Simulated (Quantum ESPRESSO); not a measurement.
# Electronic density of states of square MgCl₂ monolayer stretched by 3 %

Square MgCl₂ monolayer stretched by 3 %; a = 4.051 Å in the plane. Calculated in Quantum ESPRESSO with the PBEsol functional (a plane-wave cutoff of 544 eV and 6 × 6 × 1 k-points). The curves are smoothed (Gaussian, σ = 0.16 eV). Zero is the top of the valence band. Much of the empty weight without a curve is what the projection leaves unassigned; the run counts them as Mg 3p, though other empty shells have a part in them.

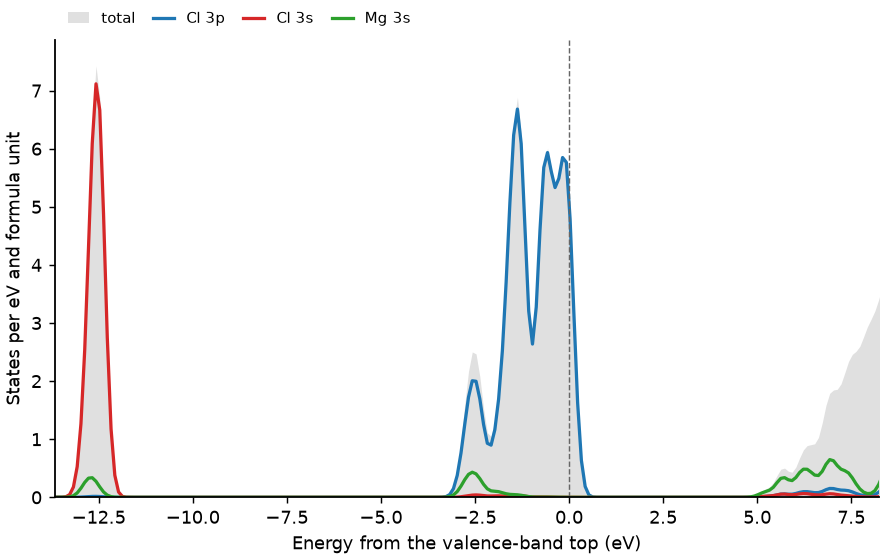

The uppermost 1 eV of the filled states is Cl 3p alone. The gap is 5.2 eV wide. Two groups of filled states stand apart in the plot, 9.3 eV from each other: 12 electrons per formula unit between −3.0 and 0.0 eV (Cl 3p leads) and 4 electrons per formula unit between −13.1 and −12.3 eV (Cl 3s leads). The highest peak of filled states in the plot, at about −12.6 eV, is nearly all Cl 3s (95 %).

PBEsol as a rule gives too small a gap.

Wall times in the study that this comes from, which may hold more runs than are used here (PBEsol, MgCl2, 3 atoms, k-mesh 6×6×1, cutoff 544.2 eV), all on 4 MPI ranks of Intel Xeon at 2.70GHz, shared host:

| program | run | wall time |
| --- | --- | --- |
| Quantum ESPRESSO's pw.x | SCF | 35 s |
| Quantum ESPRESSO's projwfc.x | projections | 2.1 s |

Each time is that of one step. Some steps read the files of earlier runs, which need not all be listed here.

[This study's Quantum ESPRESSO runs used version 7.5.]
